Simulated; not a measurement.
# Al16H2CN16O: geometry relaxation (part 1 of 5)

System: Al16H2CN16O (slab, 36 atoms in the cell).
Method: DFT PBE+D3(BJ), scalar-relativistic, plane waves, PAW, no spin polarisation.

The structure derives from an entry of the Crystallography Open Database. The input holds or restrains some coordinates. Forces given for the steps count only the free coordinates. It belongs to a series of runs on one base structure; here: 1 CH2O a cell, donor, over a top Al site.

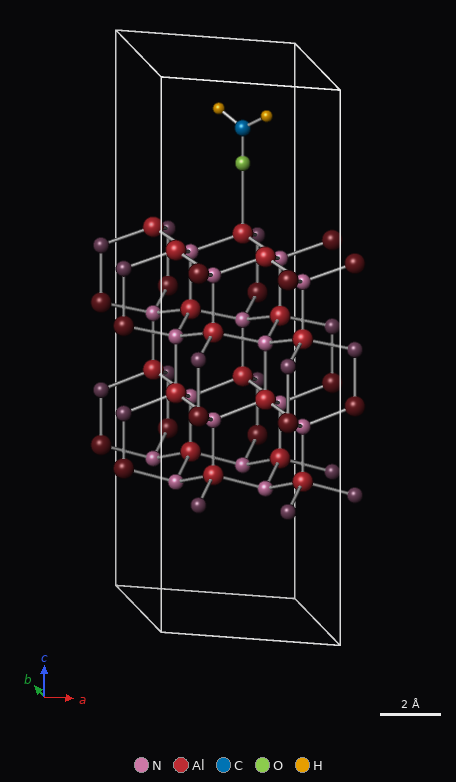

Fig. 1: The input geometry (ball-and-stick view of the cell of the calculation, with the vacuum cut short, seen slightly off an axis; neighbours outside the cell are drawn fainter). An atom can appear more than once, as a periodic image.

## The input
```yaml
crystal:
  lattice:
    - [6.2188310403, 0.0, 0.0]
    - [-3.1094155201, 5.3856656627, 0.0]
    - [0.0, 0.0, 27.8179460775]
  atoms:
    - { symbol: "N", position: [0.1666666667, 0.3333333333, 0.2875841364] }
    - { symbol: "N", position: [0.1666666667, 0.8333333333, 0.2875841364] }
    - { symbol: "N", position: [0.6666666667, 0.3333333333, 0.2875841364] }
    - { symbol: "N", position: [0.6666666667, 0.8333333333, 0.2875841364] }
    - { symbol: Al, position: [0.3333333333, 0.1666666667, 0.3087240593] }
    - { symbol: Al, position: [0.3333333333, 0.6666666667, 0.3087240593] }
    - { symbol: Al, position: [0.8333333333, 0.1666666667, 0.3087240593] }
    - { symbol: Al, position: [0.8333333333, 0.6666666667, 0.3087240593] }
    - { symbol: "N", position: [0.3333333333, 0.1666666667, 0.3770728526] }
    - { symbol: "N", position: [0.3333333333, 0.6666666667, 0.3770728526] }
    - { symbol: "N", position: [0.8333333333, 0.1666666667, 0.3770728526] }
    - { symbol: "N", position: [0.8333333333, 0.6666666667, 0.3770728526] }
    - { symbol: Al, position: [0.1666666667, 0.3333333333, 0.3982127755] }
    - { symbol: Al, position: [0.1666666667, 0.8333333333, 0.3982127755] }
    - { symbol: Al, position: [0.6666666667, 0.3333333333, 0.3982127755] }
    - { symbol: Al, position: [0.6666666667, 0.8333333333, 0.3982127755] }
    - { symbol: "N", position: [0.1666666667, 0.3333333333, 0.4684731922] }
    - { symbol: "N", position: [0.1666666667, 0.8333333333, 0.4684731922] }
    - { symbol: "N", position: [0.6666666667, 0.3333333333, 0.4684731922] }
    - { symbol: "N", position: [0.6666666667, 0.8333333333, 0.4684731922] }
    - { symbol: Al, position: [0.3333333333, 0.1666666667, 0.4859077631] }
    - { symbol: Al, position: [0.3333333333, 0.6666666667, 0.4859077631] }
    - { symbol: Al, position: [0.8333333333, 0.1666666667, 0.4859077631] }
    - { symbol: Al, position: [0.8333333333, 0.6666666667, 0.4859077631] }
    - { symbol: "N", position: [0.3333333333, 0.1666666667, 0.5570954955] }
    - { symbol: "N", position: [0.3333333333, 0.6666666667, 0.5570954955] }
    - { symbol: "N", position: [0.8333333333, 0.1666666667, 0.5570954955] }
    - { symbol: "N", position: [0.8333333333, 0.6666666667, 0.5570954955] }
    - { symbol: Al, position: [0.1666666667, 0.3333333333, 0.5756663723] }
    - { symbol: Al, position: [0.1666666667, 0.8333333333, 0.5756663723] }
    - { symbol: Al, position: [0.6666666667, 0.3333333333, 0.5756663723] }
    - { symbol: Al, position: [0.6666666667, 0.8333333333, 0.5756663723] }
    - { symbol: C, position: [0.6666666667, 0.8333333333, 0.7068586605] }
    - { symbol: O, position: [0.6666666667, 0.8333333333, 0.6630200537] }
    - { symbol: H, position: [0.7881351012, 0.7857212606, 0.7263496754] }
    - { symbol: H, position: [0.5451982321, 0.880945406, 0.7263496754] }
basis:
  ecutwfc: 420
kpoints:
  mp_grid: { grid: [3, 3, 1] }
hamiltonian:
  xc: pbe
  dispersion: d3bj
scf:
  occupations: { method: gaussian, width: 0.05 }
output:
  forces: true
  eigenvalues: true
  write_density: true
  write_potential: true
  elf: true
  volumetric_format: npy
relax:
  adjacent_minimum: "off"
  f_tol: 0.04
  max_steps: 100
  constraints: [{ sites: [0, 1, 2, 3, 4, 5, 6, 7, 8, 9, 10, 11, 12, 13, 14, 15] }]
efield:
  axis: 3
  dipole_correction: true
  ramp_width: 0.04
```

Hardware: 2 threads of Arm Neoverse V2, 24 GiB of memory available, shared host.

Launch command:
```bash
dft run input.yaml --threads 2 --pin off --max-ram 6144MiB --backend cpu --events-out ev --progress --plain --runs-dir out
```

## Log
```
Engine: dft, aarch64-unknown-linux-gnu
Pseudopotentials: kind: paw
Pseudopotential: N, paw, valence charge 5, recommended cutoff 420 eV (normal), N.paw
Pseudopotential: Al, paw, valence charge 3, recommended cutoff 420 eV (normal), Al.paw
Pseudopotential: C, paw, valence charge 4, recommended cutoff 420 eV (normal), C.paw
Pseudopotential: O, paw, valence charge 6, recommended cutoff 420 eV (normal), O.paw
Pseudopotential: H, paw, valence charge 1, recommended cutoff 420 eV (normal), H.paw
Functional definition: PBE
  parameter kappa = 0.804
  parameter beta = 0.06672455060314922
  exchange = pbe_x(kappa = kappa, mu = beta*pi^2/3)
  correlation = pbe_c(beta = beta)
Crystal: 36 atoms, lattice volume = 931.694 Å³
Basis set: ecut = 420 eV, 18243 PW (Γ), exchange–correlation on 90×90×384 points (8 copies of the dense FFT grid, shifted against one another)
Bands: 106, of which v1, the nominal top of the filled ones, is band 70 counted from 1 (69 counted from 0)
Symmetry: 1 space group operations
Space group: P1 (ITA 1), of the structure as read, at distance tolerance 9.8e-5 Å
k-points: 5 of 9 (time reversal used)
Non-local potential: N, projectors of the file, l = 0: 2, l = 1: 2, l = 2: 1
Non-local potential: Al, projectors of the file, l = 0: 2, l = 1: 2, l = 2: 1
Non-local potential: C, projectors of the file, l = 0: 2, l = 1: 2, l = 2: 1
Non-local potential: O, projectors of the file, l = 0: 2, l = 1: 2, l = 2: 1
Non-local potential: H, projectors of the file, l = 0: 2, l = 1: 1
PAW form: soft (Blöchl's): semilocal exchange-correlation on the pseudo side does not see the compensation charge
PAW one-centre angular grid: N, 110 points (default); XC on 64 Gauss nodes
PAW one-centre angular grid: Al, 110 points (default); XC on 64 Gauss nodes
PAW one-centre angular grid: C, 110 points (default); XC on 64 Gauss nodes
PAW one-centre angular grid: O, 110 points (default); XC on 64 Gauss nodes
PAW one-centre angular grid: H, 110 points (default); XC on 64 Gauss nodes
Initial density: superposition of atomic densities (neutral atoms: chi_scale 0, normalization atom), corrected by the library's trained network
Initial wavefunctions: pseudopotential atomic-orbital guess
Functional: x = pbe(κ = 0.804, μ = 0.2195149727645171), c = pbe(β = 0.06672455060314922)
SCF iter   1: F=—  HF=-15630.377458 eV  |F-HF|=—  |Δ(HF+E_count)|=         —  Δρ=1.73e-2  dr2=5.52e1  ethr=1.77e-3  p=0.495 e·Å  D=9.61e-2 V/Å  ΔV_dip=-2.67 eV  dr2_dipole=3.40e1  V_vac-E_F(+/−)=4.59/7.27 eV  ⟨swp⟩=8.2  Hψ=2971  notcnv=0  defer=112
efield: sawtooth ramp at fractional position 0.9870 (placed from the atoms, in the widest stretch of the axis that holds none; the zero of the levels goes with the place), width 0.0400; the density the first Hamiltonian is built on has a dipole p = 0.495 e·Å; the dipole correction subtracts the counter field D = 9.61e-2 V/Å, which shifts the + side's vacuum level by -2.67 eV against the − side's; the planar-averaged density in the ramp window peaks in size at 2.7e-5 e/Å³
preconditioner: auto → LDOS  [insulator: Δε(μ)=0.356 eV  Ē_g=11.804 eV  σ=0.050 eV  W_gap=0.60  n_scr=106 (ndim 8)  ℏωp=14.3 eV  f_vac=0.531  D(μ)=6.77/eV (n_scr^D=10)  ε∞_Penn≈2.5  β→1.0]
SCF iter   2: F=—  HF=-15636.765378 eV  |F-HF|=—  |Δ(HF+E_count)|=    6.39e0  Δρ=5.50e-2  dr2=4.93e2  ethr=1.77e-3  p=1.430 e·Å  D=2.78e-1 V/Å  ΔV_dip=-7.72 eV  dr2_dipole=4.17e2  V_vac-E_F(+/−)=0.06/7.78 eV  ⟨swp⟩=4.2  Hψ=1073  notcnv=0  defer=144  recentre
SCF iter   3: F=—  HF=-15629.466433 eV  |F-HF|=—  |Δ(HF+E_count)|=    7.30e0  Δρ=1.26e-2  dr2=2.73e1  ethr=1.77e-3  p=0.644 e·Å  D=1.25e-1 V/Å  ΔV_dip=-3.48 eV  dr2_dipole=1.76e1  V_vac-E_F(+/−)=3.93/7.41 eV  ⟨swp⟩=3.2  Hψ=1050  notcnv=0  defer=117
SCF iter   4: F=—  HF=-15629.123245 eV  |F-HF|=—  |Δ(HF+E_count)|=   3.43e-1  Δρ=5.85e-3  dr2=4.86e0  ethr=1.77e-3  p=0.605 e·Å  D=1.18e-1 V/Å  ΔV_dip=-3.27 eV  dr2_dipole=3.89e0  V_vac-E_F(+/−)=4.25/7.52 eV  ⟨swp⟩=2.0  Hψ=622  notcnv=0  defer=132
SCF iter   5: F=—  HF=-15629.037293 eV  |F-HF|=—  |Δ(HF+E_count)|=   8.60e-2  Δρ=5.40e-3  dr2=4.82e0  ethr=1.77e-3  p=0.668 e·Å  D=1.30e-1 V/Å  ΔV_dip=-3.61 eV  dr2_dipole=3.72e0  V_vac-E_F(+/−)=3.95/7.56 eV  ⟨swp⟩=2.0  Hψ=404  notcnv=0  defer=132
SCF iter   6: F=—  HF=-15628.972217 eV  |F-HF|=—  |Δ(HF+E_count)|=   6.51e-2  Δρ=1.11e-2  dr2=6.33e0  ethr=1.77e-3  p=0.742 e·Å  D=1.44e-1 V/Å  ΔV_dip=-4.01 eV  dr2_dipole=3.28e0  V_vac-E_F(+/−)=3.62/7.63 eV  ⟨swp⟩=1.8  Hψ=619  notcnv=0  defer=143
SCF iter   7: F=—  HF=-15628.947286 eV  |F-HF|=—  |Δ(HF+E_count)|=   2.49e-2  Δρ=4.27e-3  dr2=5.12e-1  ethr=1.77e-3  p=0.753 e·Å  D=1.46e-1 V/Å  ΔV_dip=-4.07 eV  dr2_dipole=8.60e-2  V_vac-E_F(+/−)=3.55/7.62 eV  ⟨swp⟩=1.2  Hψ=386  notcnv=0  defer=143
SCF iter   8: F=—  HF=-15629.005880 eV  |F-HF|=—  |Δ(HF+E_count)|=   5.86e-2  Δρ=1.80e-2  dr2=2.05e1  ethr=3.66e-4  p=0.814 e·Å  D=1.58e-1 V/Å  ΔV_dip=-4.40 eV  dr2_dipole=1.26e1  V_vac-E_F(+/−)=3.28/7.68 eV  ⟨swp⟩=2.2  Hψ=578  notcnv=0  defer=149  recentre
SCF iter   9: F=—  HF=-15628.935221 eV  |F-HF|=—  |Δ(HF+E_count)|=   7.07e-2  Δρ=5.53e-3  dr2=1.70e0  ethr=3.66e-4  p=0.820 e·Å  D=1.59e-1 V/Å  ΔV_dip=-4.43 eV  dr2_dipole=8.75e-1  V_vac-E_F(+/−)=3.23/7.66 eV  ⟨swp⟩=2.0  Hψ=490  notcnv=0  defer=146
SCF iter  10: F=—  HF=-15628.920855 eV  |F-HF|=—  |Δ(HF+E_count)|=   1.44e-2  Δρ=9.85e-4  dr2=4.72e-2  ethr=3.66e-4  p=0.858 e·Å  D=1.67e-1 V/Å  ΔV_dip=-4.63 eV  dr2_dipole=3.94e-4  V_vac-E_F(+/−)=3.02/7.66 eV  ⟨swp⟩=2.6  Hψ=631  notcnv=0  defer=143
SCF iter  11: F=—  HF=-15628.939978 eV  |F-HF|=—  |Δ(HF+E_count)|=   1.91e-2  Δρ=3.28e-3  dr2=7.93e-1  ethr=3.37e-5  p=0.896 e·Å  D=1.74e-1 V/Å  ΔV_dip=-4.84 eV  dr2_dipole=5.84e-1  V_vac-E_F(+/−)=2.79/7.64 eV  ⟨swp⟩=2.8  Hψ=711  notcnv=0  defer=143
SCF iter  12: F=—  HF=-15628.986706 eV  |F-HF|=—  |Δ(HF+E_count)|=   4.67e-2  Δρ=4.43e-3  dr2=9.71e-1  ethr=3.37e-5  p=0.904 e·Å  D=1.76e-1 V/Å  ΔV_dip=-4.88 eV  dr2_dipole=6.10e-1  V_vac-E_F(+/−)=2.75/7.63 eV  ⟨swp⟩=2.8  Hψ=1022  notcnv=0  defer=147
SCF iter  13: F=—  HF=-15628.964973 eV  |F-HF|=—  |Δ(HF+E_count)|=   2.17e-2  Δρ=4.20e-3  dr2=1.17e0  ethr=3.37e-5  p=0.910 e·Å  D=1.77e-1 V/Å  ΔV_dip=-4.91 eV  dr2_dipole=8.06e-1  V_vac-E_F(+/−)=2.72/7.63 eV  ⟨swp⟩=2.6  Hψ=449  notcnv=0  defer=147
SCF iter  14: F=—  HF=-15628.939527 eV  |F-HF|=—  |Δ(HF+E_count)|=   2.54e-2  Δρ=3.06e-3  dr2=4.71e-1  ethr=3.37e-5  p=0.937 e·Å  D=1.82e-1 V/Å  ΔV_dip=-5.06 eV  dr2_dipole=2.95e-1  V_vac-E_F(+/−)=2.59/7.65 eV  ⟨swp⟩=2.0  Hψ=433  notcnv=0  defer=147
SCF iter  15: F=—  HF=-15628.920208 eV  |F-HF|=—  |Δ(HF+E_count)|=   1.93e-2  Δρ=1.67e-3  dr2=1.87e-1  ethr=3.37e-5  p=0.959 e·Å  D=1.86e-1 V/Å  ΔV_dip=-5.18 eV  dr2_dipole=1.29e-1  V_vac-E_F(+/−)=2.48/7.66 eV  ⟨swp⟩=2.2  Hψ=575  notcnv=0  defer=146
SCF iter  16: F=—  HF=-15628.917352 eV  |F-HF|=—  |Δ(HF+E_count)|=   2.86e-3  Δρ=3.89e-4  dr2=9.08e-3  ethr=3.37e-5  p=0.969 e·Å  D=1.88e-1 V/Å  ΔV_dip=-5.24 eV  dr2_dipole=5.70e-3  V_vac-E_F(+/−)=2.43/7.67 eV  ⟨swp⟩=1.8  Hψ=438  notcnv=0  defer=146
SCF iter  17: F=—  HF=-15628.918044 eV  |F-HF|=—  |Δ(HF+E_count)|=   6.93e-4  Δρ=1.54e-4  dr2=1.04e-3  ethr=6.49e-6  p=0.971 e·Å  D=1.88e-1 V/Å  ΔV_dip=-5.24 eV  dr2_dipole=5.64e-5  V_vac-E_F(+/−)=2.43/7.67 eV  ⟨swp⟩=1.8  Hψ=508  notcnv=0  defer=146
SCF iter  18: F=—  HF=-15628.918065 eV  |F-HF|=—  |Δ(HF+E_count)|=   2.03e-5  Δρ=1.55e-4  dr2=6.13e-4  ethr=7.44e-7  p=0.971 e·Å  D=1.89e-1 V/Å  ΔV_dip=-5.25 eV  dr2_dipole=1.38e-4  V_vac-E_F(+/−)=2.42/7.67 eV  ⟨swp⟩=2.2  Hψ=637  notcnv=0  defer=146
SCF iter  19: F=—  HF=-15628.918269 eV  |F-HF|=—  |Δ(HF+E_count)|=   2.04e-4  Δρ=5.83e-4  dr2=2.35e-2  ethr=4.38e-7  p=0.974 e·Å  D=1.89e-1 V/Å  ΔV_dip=-5.26 eV  dr2_dipole=1.49e-2  V_vac-E_F(+/−)=2.41/7.67 eV  ⟨swp⟩=2.6  Hψ=623  notcnv=0  defer=146  recentre
SCF iter  20: F=—  HF=-15628.918101 eV  |F-HF|=—  |Δ(HF+E_count)|=   1.68e-4  Δρ=3.52e-4  dr2=6.87e-3  ethr=4.38e-7  p=0.970 e·Å  D=1.88e-1 V/Å  ΔV_dip=-5.24 eV  dr2_dipole=4.63e-3  V_vac-E_F(+/−)=2.43/7.67 eV  ⟨swp⟩=2.0  Hψ=629  notcnv=0  defer=146
SCF iter  21: F=—  HF=-15628.918546 eV  |F-HF|=—  |Δ(HF+E_count)|=   4.46e-4  Δρ=9.06e-4  dr2=5.43e-2  ethr=4.38e-7  p=0.976 e·Å  D=1.90e-1 V/Å  ΔV_dip=-5.27 eV  dr2_dipole=3.55e-2  V_vac-E_F(+/−)=2.40/7.67 eV  ⟨swp⟩=2.0  Hψ=647  notcnv=0  defer=146  recentre
SCF iter  22: F=—  HF=-15628.918031 eV  |F-HF|=—  |Δ(HF+E_count)|=   5.16e-4  Δρ=1.48e-4  dr2=1.30e-3  ethr=4.38e-7  p=0.972 e·Å  D=1.89e-1 V/Å  ΔV_dip=-5.25 eV  dr2_dipole=8.55e-4  V_vac-E_F(+/−)=2.42/7.67 eV  ⟨swp⟩=2.0  Hψ=620  notcnv=0  defer=146
SCF iter  23: F=—  HF=-15628.918023 eV  |F-HF|=—  |Δ(HF+E_count)|=   7.33e-6  Δρ=6.43e-5  dr2=1.87e-4  ethr=4.38e-7  p=0.972 e·Å  D=1.89e-1 V/Å  ΔV_dip=-5.25 eV  dr2_dipole=1.17e-4  V_vac-E_F(+/−)=2.42/7.67 eV  ⟨swp⟩=1.4  Hψ=412  notcnv=0  defer=146
SCF iter  24: F=-15628.918001 eV  HF=-15628.918025 eV  |F-HF|=2.37e-5  |Δ(HF+E_count)|=   1.27e-6  Δρ=1.44e-5  dr2=1.50e-5  ethr=2.86e-8  p=0.972 e·Å  D=1.89e-1 V/Å  ΔV_dip=-5.25 eV  dr2_dipole=1.07e-5  V_vac-E_F(+/−)=2.42/7.67 eV  ⟨swp⟩=38.2  Hψ=8032  notcnv=0
SCF 1 converged in 24 iterations: F = -15628.918001 eV  dr2 = 1.50e-5
  greatest PAW one-centre occupation: 0.871 electrons in one spin orbital (limit 2), on the O atom at site 33 (counted from 0), in its partial waves of l = 0
relax step   1: F+E_penalty+E_count = -15628.91800097 eV  Δ(F+E_penalty+E_count) = +0.000e0 eV  max|allowed force component| = 2.635e0 eV/Å  Δτ_max = 0.0000 Å  (24 SCF iters, dr2 threshold 4.00e-5 eV, accepted)
Initial density: handed on by an earlier stage of this run
Initial wavefunctions: those handed on with the density
```

Timing: the PBE+D3(BJ) relaxation behind this (36 atoms in its input) took 21 min of wall time on 2 threads of Arm Neoverse V2. The machine was shared, so the time is rough. The program was a development build.
